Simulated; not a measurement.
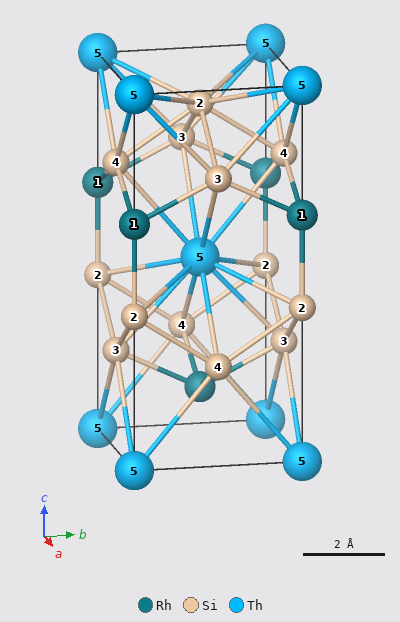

The structure (ball-and-stick view of the cell 2 times as large as that of the calculation, set on its symmetry axes, seen slightly off an axis; atoms are numbered from 1 in the order of the input).

**Single-point calculation of ThRhSi₃**

The run: single-point calculation of ThRhSi₃ (I4mm, 5 atoms in the cell). Method and program: DFT, PBE, paw_fr, spin-orbit coupling.

The structure derives from a Materials Project entry. Figures and captions count atoms from 1; the log counts them from 0 in places.

### Input file
```yaml
crystal:
  lattice:
    - [-2.139441178086, 2.139441178086, 4.835791889512]
    - [2.139441178086, -2.139441178086, 4.835791889512]
    - [2.139441178086, 2.139441178086, -4.835791889512]
  atoms:
    - { symbol: Rh, position: [0.6553716040239, 0.6553716040239, -4.054201292254e-20] }
    - { symbol: Si, position: [0.409701836069, 0.409701836069, -6.736948758659e-20] }
    - { symbol: Si, position: [0.2642335463666, 0.7642335463666, 0.5] }
    - { symbol: Si, position: [0.7642335463666, 0.2642335463666, 0.5] }
    - { symbol: Th, position: [1.000459477274, 1.000459477274, 9.030320164942e-20] }
basis:
  ecutwfc: 420
  ecutrho_ratio: 4
kpoints:
  mp_grid: { grid: [8, 8, 8] }
hamiltonian:
  xc: pbe
  pseudopotentials: { kind: paw_fr }
scf:
  occupations: { method: gaussian, width: 0.05 }
output:
  forces: true
  stress: true
  write_density: true
  write_potential: true
  elf: true
  volumetric_format: npy
magnetization:
  noncollinear: true
  spin_orbit: true
```

Launch command:
```bash
dft run input.yaml --threads 8 --pin off --max-ram 12288MiB --backend cpu --events-out ev --progress --plain --runs-dir out
```

### What the program printed
```
Engine: dft, aarch64-unknown-linux-gnu
Pseudopotentials: kind: paw_fr
Pseudopotential: Rh, paw_fr, valence charge 17, recommended cutoff 420 eV (normal), Rh.paw#standard-fr
Pseudopotential: Si, paw_fr, valence charge 4, recommended cutoff 420 eV (normal), Si.paw#standard-fr
Pseudopotential: Th, paw_fr, valence charge 12, recommended cutoff 420 eV (normal), Th.paw#standard-fr
Functional definition: PBE
  parameter kappa = 0.804
  parameter beta = 0.06672455060314922
  exchange = pbe_x(kappa = kappa, mu = beta*pi^2/3)
  correlation = pbe_c(beta = beta)
non-collinear run that drives no moment, with spin-orbit: no starting moment large enough to seed its density (crystal.atoms[].spin), no starting occupations that ask for one, no magnetisation constraint and no magnetic field, so the semilocal B_xc is pinned to zero
Crystal: 5 atoms, lattice volume = 88.538 Å³
Basis set: ecut = 420 eV, 1737 PW (Γ), exchange–correlation on 80×80×80 points (8 copies of the dense FFT grid, shifted against one another)
Bands: 52, of which v1, the nominal top of the filled ones, is band 41 counted from 1 (40 counted from 0)
Symmetry: 8 space group operations + 8 with time reversal
Magnetic group: BNS 107.228 (UNI 888), of the structure as read, at distance tolerance 4.5e-5 Å
k-points: 59 of 512 (time reversal used)
Projection manifold: j_resolved (fully-relativistic pseudo-atomic orbitals)
Non-local potential: Rh, projectors of the file, l = 0: 3, l = 1: 4, l = 2: 4, l = 3: 2
Non-local potential: Si, projectors of the file, l = 0: 2, l = 1: 4, l = 2: 4
Non-local potential: Th, projectors of the file, l = 0: 3, l = 1: 4, l = 2: 4, l = 3: 6
PAW form: soft (Blöchl's): semilocal exchange-correlation on the pseudo side does not see the compensation charge
PAW one-centre angular grid: Rh, 590 points (default); XC on 96 Gauss nodes
PAW one-centre angular grid: Si, 110 points (default); XC on 64 Gauss nodes
PAW one-centre angular grid: Th, 590 points (default); XC on 64 Gauss nodes
Initial density: superposition of atomic densities (chi_scale 0.1, normalization cell, long waves kept (reshape's long-wave potential 0.00 eV rms))
Initial wavefunctions: pseudopotential atomic-orbital guess
Functional: x = pbe(κ = 0.804, μ = 0.2195149727645171), c = pbe(β = 0.06672455060314922)
SCF iter   1: F=—  HF=-21629.029360 eV  |F-HF|=—  |Δ(HF+E_count)|=         —  Δρ=1.84e-1  dr2=5.60e1  dr2_m=0.00e0 (ungated)  ethr=3.10e-3  |M|=0.00e0 ∫|m|=0.00e0 μB  |m|>n=0.0e0 m-floor=0.0e0 τ_xc=0.0e0  β_m=0.30  ⟨swp⟩=5.8  Hψ=15608  notcnv=0
preconditioner: auto → Kerker (q_TF=auto, 2.400 Å⁻¹)  [metal: Δε(μ)=0.003 eV  Ē_g=6.986 eV  σ=0.050 eV  W_gap=0.04  n_scr=14 (ndim 8)  ℏωp=21.3 eV  f_vac=0.000  D(μ)=4.51/eV (n_scr^D=36)]
spin=Noncollinear: Kerker preconditioning applied to the charge; magnetization (m_x, m_y, m_z) channels mix plain (no charge-response kernel on spin).
SCF iter   2: F=—  HF=-21623.204305 eV  |F-HF|=—  |Δ(HF+E_count)|=    5.83e0  Δρ=2.69e-2  dr2=7.09e-1  dr2_m=0.00e0 (ungated)  ethr=3.10e-3  |M|=0.00e0 ∫|m|=0.00e0 μB  |m|>n=0.0e0 m-floor=0.0e0 τ_xc=0.0e0  β_m=0.30  ⟨swp⟩=5.7  Hψ=8776  notcnv=0  defer=225
SCF iter   3: F=—  HF=-21623.199795 eV  |F-HF|=—  |Δ(HF+E_count)|=   4.51e-3  Δρ=2.09e-2  dr2=4.27e-1  dr2_m=0.00e0 (ungated)  ethr=1.73e-3  |M|=0.00e0 ∫|m|=0.00e0 μB  |m|>n=0.0e0 m-floor=0.0e0 τ_xc=0.0e0  β_m=0.65  ⟨swp⟩=2.1  Hψ=3844  notcnv=0  defer=287
SCF iter   4: F=—  HF=-21623.171356 eV  |F-HF|=—  |Δ(HF+E_count)|=   2.84e-2  Δρ=2.30e-3  dr2=7.43e-3  dr2_m=0.00e0 (ungated)  ethr=1.04e-3  |M|=0.00e0 ∫|m|=0.00e0 μB  |m|>n=0.0e0 m-floor=0.0e0 τ_xc=0.0e0  β_m=0.80  ⟨swp⟩=3.8  Hψ=5958  notcnv=0  defer=287
SCF iter   5: F=—  HF=-21623.170707 eV  |F-HF|=—  |Δ(HF+E_count)|=   6.48e-4  Δρ=9.26e-4  dr2=9.21e-4  dr2_m=0.00e0 (ungated)  ethr=1.81e-5  |M|=0.00e0 ∫|m|=0.00e0 μB  |m|>n=0.0e0 m-floor=0.0e0 τ_xc=0.0e0  β_m=0.90  ⟨swp⟩=2.3  Hψ=5305  notcnv=0  defer=289
SCF iter   6: F=—  HF=-21623.170616 eV  |F-HF|=—  |Δ(HF+E_count)|=   9.16e-5  Δρ=2.29e-4  dr2=7.07e-5  dr2_m=0.00e0 (ungated)  ethr=2.25e-6  |M|=0.00e0 ∫|m|=0.00e0 μB  |m|>n=0.0e0 m-floor=0.0e0 τ_xc=0.0e0  β_m=0.95  ⟨swp⟩=2.6  Hψ=4933  notcnv=0  defer=288
SCF iter   7: F=—  HF=-21623.170709 eV  |F-HF|=—  |Δ(HF+E_count)|=   9.30e-5  Δρ=4.27e-5  dr2=1.82e-6  dr2_m=0.00e0 (ungated)  ethr=1.72e-7  |M|=0.00e0 ∫|m|=0.00e0 μB  |m|>n=0.0e0 m-floor=0.0e0 τ_xc=0.0e0  β_m=0.97  ⟨swp⟩=2.0  Hψ=4041  notcnv=0  defer=288
SCF iter   8: F=—  HF=-21623.170709 eV  |F-HF|=—  |Δ(HF+E_count)|=   2.78e-9  Δρ=1.34e-5  dr2=1.42e-7  dr2_m=0.00e0 (ungated)  ethr=4.45e-9  |M|=0.00e0 ∫|m|=0.00e0 μB  |m|>n=0.0e0 m-floor=0.0e0 τ_xc=0.0e0  β_m=0.97  ⟨swp⟩=2.5  Hψ=4834  notcnv=0  defer=288
SCF iter   9: F=-21623.170709 eV  HF=-21623.170709 eV  |F-HF|=1.14e-9  |Δ(HF+E_count)|=   9.04e-9  Δρ=1.93e-6  dr2=3.53e-9  dr2_m=0.00e0 (ungated)  ethr=2.44e-10  |M|=0.00e0 ∫|m|=0.00e0 μB  |m|>n=0.0e0 m-floor=0.0e0 τ_xc=0.0e0  ⟨swp⟩=21.2  Hψ=25810  notcnv=0
SCF 1 converged in 9 iterations: F = -21623.170709 eV  dr2 = 3.53e-9
  greatest PAW one-centre occupation: 1.000 electrons in one spin orbital (limit 2), on the Rh atom at site 0 (counted from 0), in its partial waves of l = 0
```

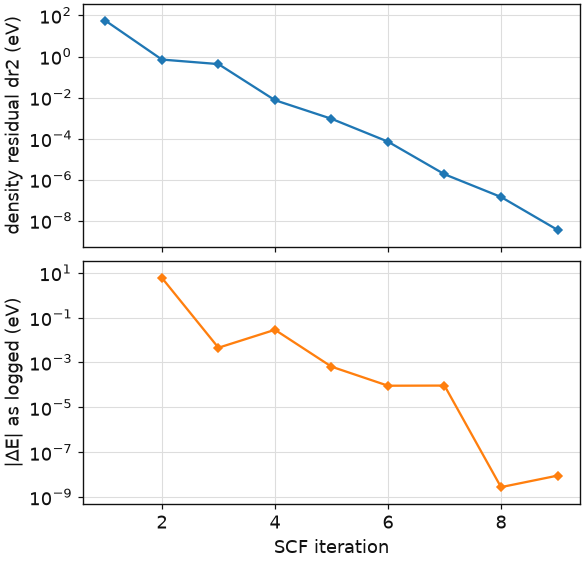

Convergence of the self-consistent field: density residual dr2 and size of the energy change against the SCF iteration. The residual falls at every step.

```
SCF converged after 9 iterations
Magnetization: |M| = 0.0000 μB,  M = (+0.0000, +0.0000, +0.0000) μB
Absolute magnetization: 0.0000 μB (∫|m|)
  site 0: m = (+0.0000, +0.0000, +0.0000) μB, |m| = 0.0000 μB  (R = 0.98 Å)
  site 1: m = (+0.0000, +0.0000, +0.0000) μB, |m| = 0.0000 μB  (R = 0.98 Å)
  site 2: m = (+0.0000, +0.0000, +0.0000) μB, |m| = 0.0000 μB  (R = 0.98 Å)
  site 3: m = (+0.0000, +0.0000, +0.0000) μB, |m| = 0.0000 μB  (R = 0.98 Å)
  site 4: m = (+0.0000, +0.0000, +0.0000) μB, |m| = 0.0000 μB  (R = 1.29 Å)
Free energy (F): -21623.170709 eV
Harris-Foulkes:  -21623.170709 eV  (|F-HF|=1.14e-9)
Internal energy: -21623.168230 eV  (E = F + TS)
E sigma→0 (E₀):  -21623.169470 eV
Entropy (-TS):   -0.002478 eV (-0.496 meV/atom)
Fermi energy:    14.497754 eV
--- Per-component energies (eV) ---
  E_band       = -145.769461
  E_kinetic    = 929.635578
  E_local      = -3055.946819  (includes V_loc(G=0)·N_el)
  E_nonlocal   = 584.190051
  E_hartree    = 1162.052054
  E_xc         = -782.187470
  E_vxc        = -602.971329  (∫ρ·V_xc dr)
  E_paw        = -17243.620178  (= ΣΔE_a)
  E_vpaw       = -324.780090  (= ΣTr[D̂ρ^β])
  E_aug_tail   = 0.000918  (compensation charges beyond the density's cutoff)
  E_ewald      = -3217.292365
  E_smearing   = -0.002478  (= −TS)
  E_closure    = 0.000000  (closes the sum)
  Σ components = -21623.170709   (vs F -21623.170709, Δ=0.00e0)
--- Forces (eV/Å), atoms counted from 1 ---
  atom   1  Rh     0.00000000     0.00000000    -0.02707879
  atom   2  Si    -0.00000000    -0.00000000    -0.00700664
  atom   3  Si    -0.00000000     0.00000000     0.00889995
  atom   4  Si     0.00000000    -0.00000000     0.00889995
  atom   5  Th     0.00000000     0.00000000     0.01625122
  max |Σ_I F_I| component: 3.43e-5 eV/Å
--- Stress (GPa, compression-positive) ---
       -0.146836       0.000000      -0.000000
        0.000000      -0.146836       0.000000
       -0.000000       0.000000      -0.145853
  P = ⅓ Tr σ = -0.1465 GPa (-1.465 kbar)
--- Band table (eV; the first three rows and the last of 59) ---
  k-point 0: bands = ["-64.3911", "-64.3911", "-35.0233", "-35.0233", "-31.1337", "-31.1337", "-31.1236", "-31.1236", "-25.0089", "-25.0089", "-8.7968", "-8.7968", "-1.4563", "-1.4563", "-1.2078", "-1.2078", "2.4778", "2.4778", "7.8093", "7.8093", "7.8427", "7.8427", "9.0757", "9.0757", "9.1982", "9.1982", "10.5697", "10.5697", "10.5972", "10.5972", "11.1995", "11.1995", "11.6197", "11.6197", "12.3800", "12.3800", "12.5090", "12.5090", "14.0076", "14.0076", "14.2028", "14.2028", "15.2516", "15.2516", "15.4740", "15.4740", "16.0549", "16.0549", "16.1804", "16.1804", "16.4627", "16.4627"]
  k-point 1: bands = ["-64.3910", "-64.3910", "-35.0235", "-35.0233", "-31.1339", "-31.1336", "-31.1240", "-31.1240", "-25.0063", "-25.0062", "-8.8112", "-8.8049", "-1.5084", "-1.4432", "-1.3031", "-1.2942", "2.7629", "2.8450", "7.2458", "7.2622", "7.7274", "7.7759", "8.8984", "8.8987", "9.4026", "9.4644", "10.8236", "10.9138", "11.1296", "11.1402", "11.2219", "11.2387", "11.3947", "11.5462", "12.4874", "12.4952", "12.5885", "12.6535", "13.0122", "13.0631", "13.8598", "13.8709", "15.2756", "15.5230", "15.7476", "15.8314", "16.0984", "16.1264", "16.1715", "16.1880", "16.3796", "16.5109"]
  k-point 2: bands = ["-64.3910", "-64.3910", "-35.0238", "-35.0235", "-31.1341", "-31.1337", "-31.1249", "-31.1249", "-25.0000", "-25.0000", "-8.8386", "-8.8294", "-1.5757", "-1.4861", "-1.4664", "-1.4417", "3.5631", "3.6485", "6.4441", "6.4535", "7.3708", "7.3976", "8.9681", "9.1166", "9.9162", "9.9617", "10.2772", "10.3546", "10.6912", "10.7115", "11.1981", "11.4543", "11.8407", "11.8601", "12.0881", "12.1874", "12.5450", "12.5935", "13.0742", "13.1184", "14.3962", "14.4074", "15.4709", "15.6970", "15.9500", "16.0326", "16.0836", "16.1323", "16.2934", "16.3494", "16.4072", "16.4805"]
  k-point 58: bands = ["-64.3911", "-64.3911", "-35.0233", "-35.0233", "-31.1339", "-31.1339", "-31.1236", "-31.1236", "-25.0077", "-25.0077", "-8.8082", "-8.8082", "-1.6838", "-1.6838", "-1.2206", "-1.2206", "3.6387", "3.6387", "6.3463", "6.3463", "7.4638", "7.4638", "9.5513", "9.5513", "9.6971", "9.6971", "9.7311", "9.7311", "11.2574", "11.2574", "11.5216", "11.5216", "11.7572", "11.7572", "11.8091", "11.8091", "13.6591", "13.6591", "14.6106", "14.6106", "14.7550", "14.7550", "15.4272", "15.4272", "15.5150", "15.5150", "15.8541", "15.8541", "16.2801", "16.2801", "16.3865", "16.3865"]
```

### File rho_z.tsv
```
# z_ang	rho[e/angstrom^3]	m_x[e/angstrom^3]	m_y[e/angstrom^3]	m_z[e/angstrom^3]	m_norm[e/angstrom^3]
# format = dft-planar-average/11
# lattice	-2.139441178	2.139441178	4.835791890
# lattice	2.139441178	-2.139441178	4.835791890
# lattice	2.139441178	2.139441178	-4.835791890
# sites	5
# site	45	-0.000000000	-0.000000000	6.338481375
# site	14	-0.000000000	-0.000000000	3.962465632
# site	14	2.139441178	0.000000000	2.555556881
# site	14	0.000000000	2.139441178	2.555556881
# site	90	0.000000000	0.000000000	9.676027652
0.000000	8.554678e-1	0.000000e0	0.000000e0	0.000000e0	0.000000e0
0.142608	8.462893e-1	0.000000e0	0.000000e0	0.000000e0	0.000000e0
0.285216	8.199097e-1	0.000000e0	0.000000e0	0.000000e0	0.000000e0
0.427824	7.792656e-1	0.000000e0	0.000000e0	0.000000e0	0.000000e0
0.570432	7.280501e-1	0.000000e0	0.000000e0	0.000000e0	0.000000e0
0.713040	6.700482e-1	0.000000e0	0.000000e0	0.000000e0	0.000000e0
0.855648	6.088718e-1	0.000000e0	0.000000e0	0.000000e0	0.000000e0
0.998257	5.477286e-1	0.000000e0	0.000000e0	0.000000e0	0.000000e0
1.140865	4.892888e-1	0.000000e0	0.000000e0	0.000000e0	0.000000e0
1.283473	4.358096e-1	0.000000e0	0.000000e0	0.000000e0	0.000000e0
1.426081	3.891336e-1	0.000000e0	0.000000e0	0.000000e0	0.000000e0
1.568689	3.502113e-1	0.000000e0	0.000000e0	0.000000e0	0.000000e0
1.711297	3.186602e-1	0.000000e0	0.000000e0	0.000000e0	0.000000e0
1.853905	2.931292e-1	0.000000e0	0.000000e0	0.000000e0	0.000000e0
1.996513	2.722690e-1	0.000000e0	0.000000e0	0.000000e0	0.000000e0
2.139121	2.553366e-1	0.000000e0	0.000000e0	0.000000e0	0.000000e0
2.281729	2.420242e-1	0.000000e0	0.000000e0	0.000000e0	0.000000e0
2.424337	2.320510e-1	0.000000e0	0.000000e0	0.000000e0	0.000000e0
2.566945	2.250875e-1	0.000000e0	0.000000e0	0.000000e0	0.000000e0
2.709553	2.209256e-1	0.000000e0	0.000000e0	0.000000e0	0.000000e0
2.852161	2.195324e-1	0.000000e0	0.000000e0	0.000000e0	0.000000e0
2.994770	2.209256e-1	0.000000e0	0.000000e0	0.000000e0	0.000000e0
3.137378	2.250875e-1	0.000000e0	0.000000e0	0.000000e0	0.000000e0
3.279986	2.320510e-1	0.000000e0	0.000000e0	0.000000e0	0.000000e0
3.422594	2.420242e-1	0.000000e0	0.000000e0	0.000000e0	0.000000e0
3.565202	2.553366e-1	0.000000e0	0.000000e0	0.000000e0	0.000000e0
3.707810	2.722690e-1	0.000000e0	0.000000e0	0.000000e0	0.000000e0
3.850418	2.931292e-1	0.000000e0	0.000000e0	0.000000e0	0.000000e0
3.993026	3.186602e-1	0.000000e0	0.000000e0	0.000000e0	0.000000e0
4.135634	3.502113e-1	0.000000e0	0.000000e0	0.000000e0	0.000000e0
4.278242	3.891336e-1	0.000000e0	0.000000e0	0.000000e0	0.000000e0
4.420850	4.358096e-1	0.000000e0	0.000000e0	0.000000e0	0.000000e0
4.563458	4.892888e-1	0.000000e0	0.000000e0	0.000000e0	0.000000e0
4.706066	5.477286e-1	0.000000e0	0.000000e0	0.000000e0	0.000000e0
4.848675	6.088718e-1	0.000000e0	0.000000e0	0.000000e0	0.000000e0
4.991283	6.700482e-1	0.000000e0	0.000000e0	0.000000e0	0.000000e0
5.133891	7.280501e-1	0.000000e0	0.000000e0	0.000000e0	0.000000e0
5.276499	7.792656e-1	0.000000e0	0.000000e0	0.000000e0	0.000000e0
5.419107	8.199097e-1	0.000000e0	0.000000e0	0.000000e0	0.000000e0
5.561715	8.462893e-1	0.000000e0	0.000000e0	0.000000e0	0.000000e0
```

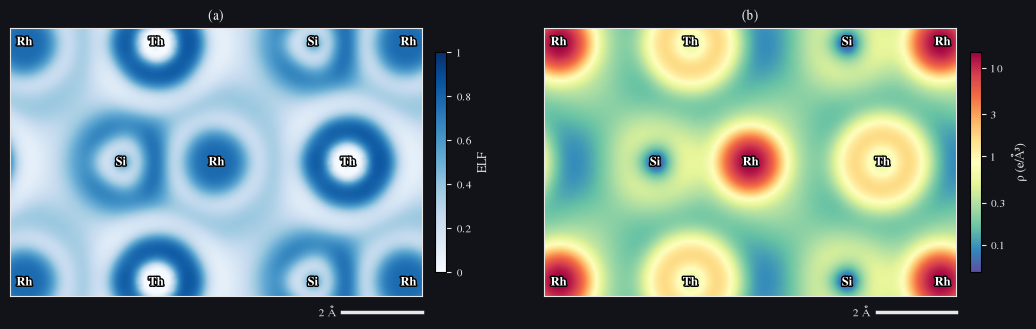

(a) ELF; (b) valence electron density on the (11̄0) plane of the conventional cell. Atoms in the plane: Rh, Si and Th. Si–Rh (2.38 Å): ρ is about 0.56 e/Å³ halfway; the ELF is about 0.40 at the midpoint. Th–Si (3.15 Å): ρ is about 0.2 e/Å³ halfway; the ELF peaks at about 0.65 in the valence shell of Si, 0.9 Å from its nucleus, and drops to about 0.15 between the two atoms; no shared pair; the contact is polar. Away from the nuclei the density in this plane falls to 0.09 e/Å³ at its lowest. The strong features right at Rh and Th lie inside the PAW spheres (semicore, d or f shells) and say nothing about bonding. The fields are those of the smooth PAW valence density.

### Summary

| quantity | value |
| --- | --- |
| outcome | converged |
| space group (tolerance 0.01 Å) | I4mm (107) |
| electrons treated | 41 |
| free energy | −21623.1707 eV |
| Fermi energy | 14.498 eV |
| net moment of the cell | 0.00 μB |
| integrated absolute moment | 0.00 μB |
| pressure | −0.15 GPa |
| largest force (length of the vector) | 0.027 eV/Å |
| hardware | 8 threads of Arm Neoverse V2, 24 GiB of memory available, shared host |
| wall time | 17 s (CPU time 2.2 min) |
| peak memory | 1.5 GiB |

### Notes

Settings chosen away from the usual ones: hamiltonian.pseudopotentials = {"kind": "paw_fr"}, magnetization = {"noncollinear": true, "spin_orbit": true}.
